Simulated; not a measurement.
# K5Br4Cl: bonding charge in real space

For K5Br4Cl at its listed geometry, this session asks how the density differs from that of free atoms, which states sit where, how charge passes between sublattices, how compression changes the bonding charge and where a hole goes.

Computed with an electronic-structure code (DFT r2SCAN, scalar-relativistic, plane waves, PAW, unless a step's input says otherwise).

1 further run of the same task is left out (it didn't finish).

### Step 1. The structure to begin with

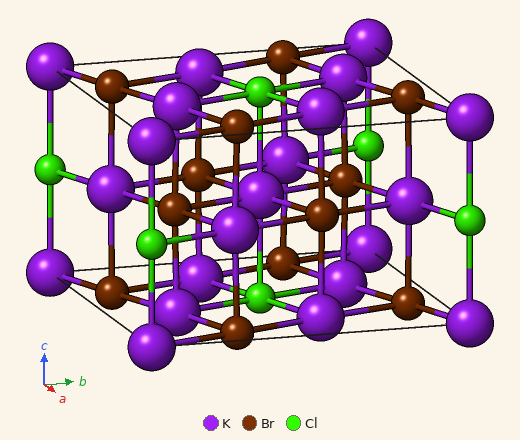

Start, viewed slightly off an axis; potassium purple, bromine brown, chlorine green. Atoms on the faces are drawn again on the opposite ones. The cell drawn here is the conventional one.

Structure file:

```cif
data_structure
_symmetry_space_group_name_H-M 'I4/m'
_symmetry_Int_Tables_number 87
_cell_length_a 10.3520
_cell_length_b 10.3520
_cell_length_c 6.5692
_cell_angle_alpha 90.000
_cell_angle_beta 90.000
_cell_angle_gamma 90.000
_cell_volume 703.98
loop_
_atom_site_label
_atom_site_type_symbol
_atom_site_symmetry_multiplicity
_atom_site_Wyckoff_symbol
_atom_site_fract_x
_atom_site_fract_y
_atom_site_fract_z
_atom_site_occupancy
K1 K 8 h 0.70748 0.90278 0.50000 1
K2 K 2 a 0.00000 0.00000 0.00000 1
Br1 Br 8 h 0.29990 0.09894 0.00000 1
Cl1 Cl 2 b 0.00000 0.00000 0.50000 1
```

The structure comes from the Materials Project (structure only).

### Step 2. Self-consistent density

Input file input.yaml:

```yaml
crystal:
  lattice:
    - [0.0, 0.0, 6.56919816]
    - [-5.175982215, 5.175982215, 3.28459908]
    - [-5.175982215, -5.175982215, 3.28459908]
  atoms:
    - { symbol: K, position: [0.20748025, 0.1952969, 0.3897426] }
    - { symbol: K, position: [0.79251975, 0.8047031, 0.6102574] }
    - { symbol: K, position: [0.59722285, 0.6102574, 0.1952969] }
    - { symbol: K, position: [0.0, 0.0, 0.0] }
    - { symbol: K, position: [0.40277715, 0.3897426, 0.8047031] }
    - { symbol: Br, position: [0.29990183, 0.79903656, 0.60115978] }
    - { symbol: Br, position: [0.09893839, 0.60115978, 0.20096344] }
    - { symbol: Br, position: [0.90106161, 0.39884022, 0.79903656] }
    - { symbol: Br, position: [0.70009817, 0.20096344, 0.39884022] }
    - { symbol: Cl, position: [0.5, 0.0, 0.0] }
basis:
  ecutwfc: 500
  fft_grid_basis: typed
kpoints:
  mp_grid: { grid: [6, 6, 6] }
hamiltonian:
  xc: r2scan
  pseudopotentials: { kind: paw }
scf:
  occupations: { method: gaussian, width: 0.05 }
output:
  forces: true
  stress: true
  eigenvalues: true
  bader: true
  write_density: true
  volumetric_format: npy
  elf: true
```

Started as:

```console
> dft run input.yaml --threads 2 --pin off --max-ram 4096MiB --backend cpu --events-out ev --progress --plain --runs-dir out
```

Output, cut to the lines that bear on the results:

```text
Warning: RAYON_NUM_THREADS=2 ignored (pool sized by the plan → 2); use --threads N
[...]
Pseudopotentials: kind: paw
Pseudopotential: K, paw, valence charge 9, recommended cutoff 500 eV (meta_gga), K.paw
Pseudopotential: Br, paw, valence charge 7, recommended cutoff 500 eV (meta_gga), Br.paw
Pseudopotential: Cl, paw, valence charge 7, recommended cutoff 500 eV (meta_gga), Cl.paw
Functional definition: r2SCAN
[...]
Crystal: 10 atoms, lattice volume = 351.988 Å³
Basis set: ecut = 500 eV, 9003 PW (Γ), exchange–correlation on 192×240×240 points (64 copies of the dense FFT grid, shifted against one another)
Bands: 50, of which v1, the nominal top of the filled ones, is band 40 counted from 1 (39 counted from 0)
Symmetry: 8 space group operations
Space group: I4/m (ITA 87), of the structure as read, at distance tolerance 7.1e-5 Å
k-points: 36 of 216
[...]
SCF iter   1: F=—  HF=-19987.618267 eV  |F-HF|=—  |Δ(HF+E_count)|=         —  Δρ=2.78e-3  dr2=1.93e-2  dr2_τ=1.12e-2  ethr=1.77e-3  ⟨swp⟩=15.7  Hψ=9826  notcnv=0  defer=11
[...]
SCF iter   6: F=-19987.691650 eV  HF=-19987.691650 eV  |F-HF|=1.82e-8  |Δ(HF+E_count)|=   4.84e-7  Δρ=2.70e-6  dr2=2.59e-8  dr2_τ=3.83e-9  ethr=1.25e-10  ⟨swp⟩=14.8  Hψ=9358  notcnv=0
[...]
SCF converged after 6 iterations
Free energy (F): -19987.691650 eV
[...]
E sigma→0 (E₀):  -19987.691650 eV
Fermi energy:    3.196339 eV
[...]
--- Forces (eV/Å), atoms counted from 1 ---
  atom   1  K     -0.00185005     0.00731295    -0.00000000
  atom   2  K      0.00185005    -0.00731295    -0.00000000
  atom   3  K     -0.00731295    -0.00185005     0.00000000
  atom   4  K      0.00000000     0.00000000     0.00000000
  atom   5  K      0.00731295     0.00185005     0.00000000
  atom   6  Br    -0.00242172    -0.01866080     0.00000000
  atom   7  Br    -0.01866080     0.00242172    -0.00000000
  atom   8  Br     0.01866080    -0.00242172    -0.00000000
[...]
--- Stress (GPa, compression-positive) ---
       -0.016771       0.000000       0.000000
       -0.000000      -0.016771       0.000000
        0.000000       0.000000      -0.087924
  P = ⅓ Tr σ = -0.0405 GPa (-0.405 kbar)
--- Band table (eV; the first three rows and the last of 36) ---
[...]
--- Bader charges: 10 sites ---
  site symbol  charge [e]  shift [e]
     0      K      0.8466     0.0000
     1      K      0.8466     0.0000
     2      K      0.8466     0.0000
     3      K      0.8499     0.0000
     4      K      0.8466     0.0000
     5     Br     -0.8422     0.0000
     6     Br     -0.8422     0.0000
     7     Br     -0.8422     0.0000
     8     Br     -0.8422     0.0000
     9     Cl     -0.8675     0.0000
  estimated error of the sums over rays = 1.8e-4 e
```

It took 2.2 min on 2 threads of Arm Neoverse N1, shared host; peak memory 1.5 GiB.

### Step 3. The fields of the base run

Axes a, b and c in the maps are those of this run's conventional cell (a, b, c = 10.352, 10.352, 6.569 Å).

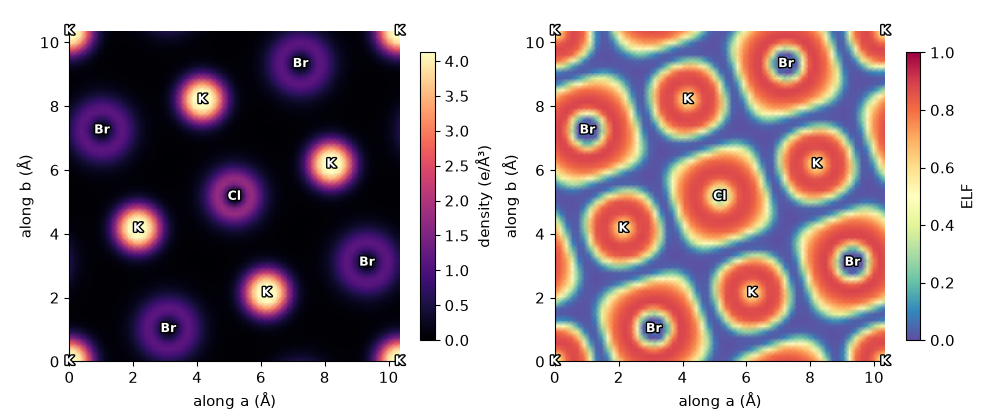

Density (left) and ELF (right) in a lattice plane of the grid's cell (edges 10.35 and 10.35 Å, at 0.000 of the third edge), which holds K and Br and Cl. Only atoms in the plane are labelled. Both are smooth fields of the valence electrons: close to the nuclei they are not physical.

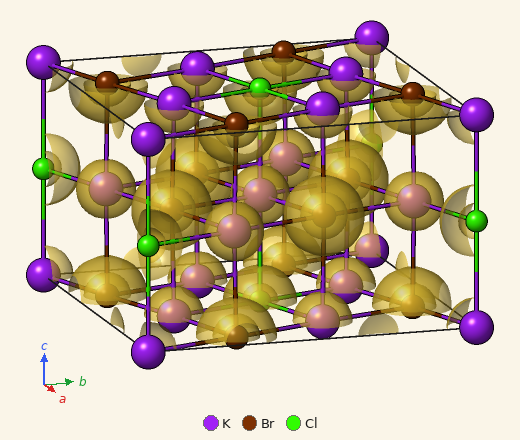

Surface of ELF = 0.82, drawn in one cell.

Outside the cores ELF peaks at 0.89 in the shell around Br, 0.9 Å from Br; 0.88 in the shell around Cl, 0.8 Å from Cl.

The reference for the deformation density is the superposition of neutral spherical atoms (taken from a run stopped after its first cycle, not shown).

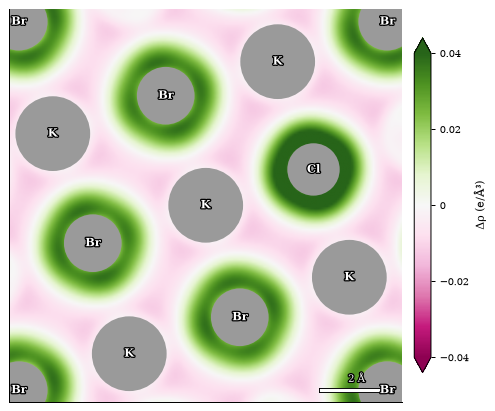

Bonding charge density, ρ(crystal) − Σ ρ(neutral atoms): a map on the (001) plane of the conventional cell, with grey discs over the atomic cores.

What does the deformation density say about the bonding?

- Cl–K (3.19 Å): Δρ is +0.006 e/Å³ at the midpoint: little charge gathers at the midpoint.
- Br–K (3.27 Å): Δρ is +0.008 e/Å³ at the midpoint: little charge gathers at the midpoint.
- Cl–K (3.28 Å): Δρ is about zero at the midpoint: little charge gathers at the midpoint.
- Outside the cores the largest gain is 0.05 e/Å³, 0.9 Å from a Cl nucleus, and the largest loss 0.01 e/Å³, 1.5 Å from a K nucleus.
- In all about 0.19 e an atom is rearranged against the free atoms.
- Bader charges: K +0.85, Br −0.84 and Cl −0.87 e.

Does the calculation give a gap?

It is gapped, with a Kohn–Sham gap of 5.2 eV on the k-point mesh.

### Step 4. Energy-resolved densities and projections

The windows are set from the levels of the base run, in eV from its Fermi level.

input.yaml, as its differences from that of step 2:

```diff
@@ -26,9 +26,26 @@
   occupations: { method: gaussian, width: 0.05 }
+  n_extra_bands: 10
 output:
   forces: true
-  stress: true
+  stress: false
   eigenvalues: true
-  bader: true
-  write_density: true
+  bader: false
+  write_density: false
   volumetric_format: npy
-  elf: true
+  band_densities:
+    - { e_range: [-3.18, -2.57] }
+    - { e_range: [2.57, 3.18] }
+    - { e_range: [-3.79, -2.55] }
+    - { e_range: [-14.16, -13.77] }
+    - { e_range: [-15.65, -15.14] }
+  dos:
+    e_range: [-30, 8]
+    de: 0.02
+    method: { smearing: { sigma: 0.03, scheme: gaussian } }
+    projected: { site_lists: { Br: [Br], Cl: [Cl], K: [K] } }
+checkpoint:
+  read: start.run
+  write: ck
+  compress: false
+  write_wavefunctions: false
+  write_every: 100000
```

Started as:

```console
> dft run input.yaml --threads 2 --pin off --max-ram 4096MiB --backend cpu --events-out ev --progress --plain --runs-dir out
```

Output, cut to the lines that bear on the results:

```text
Warning: RAYON_NUM_THREADS=2 ignored (pool sized by the plan → 2); use --threads N
scf.n_extra_bands = 10 over 40 filled bands (N_el = 80.0): the run solves 50 bands
[...]
[... 5 set-up lines as earlier in the session ...]
[...]
Crystal: 10 atoms, lattice volume = 351.988 Å³
Basis set: ecut = 500 eV, 9003 PW (Γ), exchange–correlation on 192×240×240 points (64 copies of the dense FFT grid, shifted against one another)
Bands: 50, of which v1, the nominal top of the filled ones, is band 40 counted from 1 (39 counted from 0)
[... 2 set-up lines as earlier in the session ...]
[...]
  atom   1  K     -0.00184109     0.00731720     0.00000000
  atom   2  K      0.00184109    -0.00731720     0.00000000
  atom   3  K     -0.00731720    -0.00184109     0.00000000
  atom   4  K      0.00000000     0.00000000    -0.00000000
  atom   5  K      0.00731720     0.00184109     0.00000000
  atom   6  Br    -0.00242991    -0.01865860     0.00000000
  atom   7  Br    -0.01865860     0.00242991     0.00000000
  atom   8  Br     0.01865860    -0.00242991     0.00000000
[...]
--- Band table (eV; the first three rows and the last of 36) ---
[...]
--- Band densities, each state counted as filled ---
  window                                       electrons  max residual (eV)  cut levels
  e_range: [-3.18, -2.57]                      19.462963             6.2e-7           0
  e_range: [2.57, 3.18]                         0.157407             1.5e-4           0
  e_range: [-3.79, -2.55]                      30.000000             6.5e-7           0
  e_range: [-14.16, -13.77]                    30.000000             7.7e-7           0
  e_range: [-15.65, -15.14]                    10.000000             2.0e-6           0
```

Run time: 87 s. Hardware: 2 threads of Arm Neoverse N1, shared host; peak memory 1.5 GiB.

| window (eV from the valence-band maximum) | what it holds | electrons a cell | main Löwdin character |
| --- | --- | --- | --- |
| −13.1 to −12.6 eV | a separate group of bands (semicore or deep states) | 10.00 | Br 4s (65 %), Cl 3s (20 %) and K 3p (10 %) |
| −11.58 to −11.19 eV | a separate group of bands | 30.00 | K 3p (over 95 %) |
| −1.2 to 0.0 eV | the whole upper valence band | 30.00 | Br 4p (75 %) and Cl 3p (20 %) |
| −0.6 to 0.0 eV | the top of the valence band | 19.46 | Br 4p (90 %) and Cl 3p (10 %) |
| +5.2 to +5.8 eV | the bottom of the conduction band | 0.16 | K 4s (75 %) and Br 4s (15 %) |

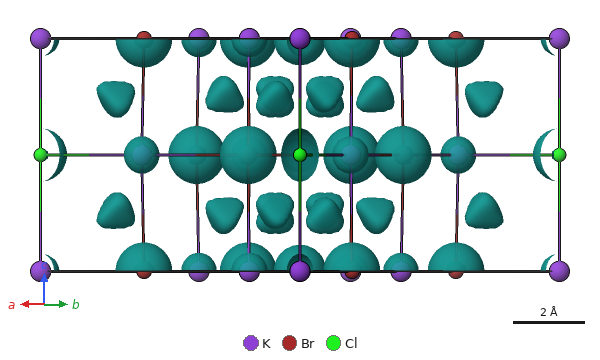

Density of the Kohn–Sham states from +5.2 to +5.8 eV about the valence-band maximum (the bottom of the conduction band), scaled to one electron a cell: teal surface at 0.005 1/Å³, in the conventional cell seen along [110].

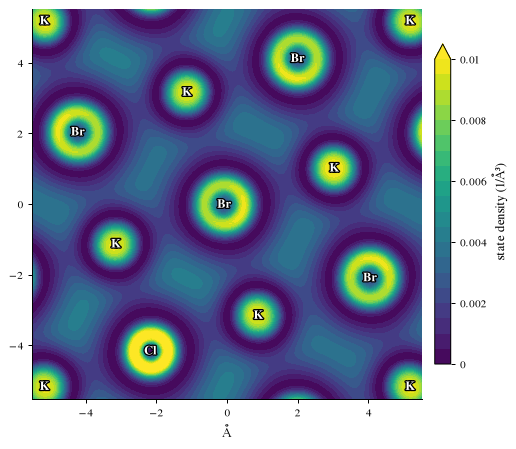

Also shown: a map on the (001) plane of the conventional cell.

What is the character of these states?

- Löwdin projections on the PAW files' atomic orbitals give K 4s (75 %) and Br 4s (15 %).
- In space (atomic cells sized by Bader volumes) the density divides as Br about 60 %, K about 25 % and Cl about 15 %. The two measures cut space differently, so they differ for states that reach between the atoms.

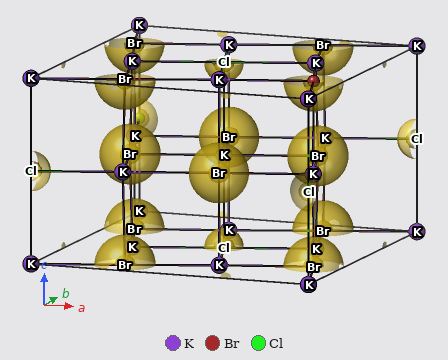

Density of the Kohn–Sham states from −0.6 to 0.0 eV about the valence-band maximum (the top of the valence band), scaled to one electron a cell: yellow surface at 0.015 1/Å³, in the conventional cell seen slightly off an axis.

What is the character of these states?

- Löwdin projections on the PAW files' atomic orbitals give Br 4p (90 %) and Cl 3p (10 %).
- In space (atomic cells sized by Bader volumes) the density divides as Br about 85 %, Cl about 10 % and K little.

(Continued in part 2 of 2.)
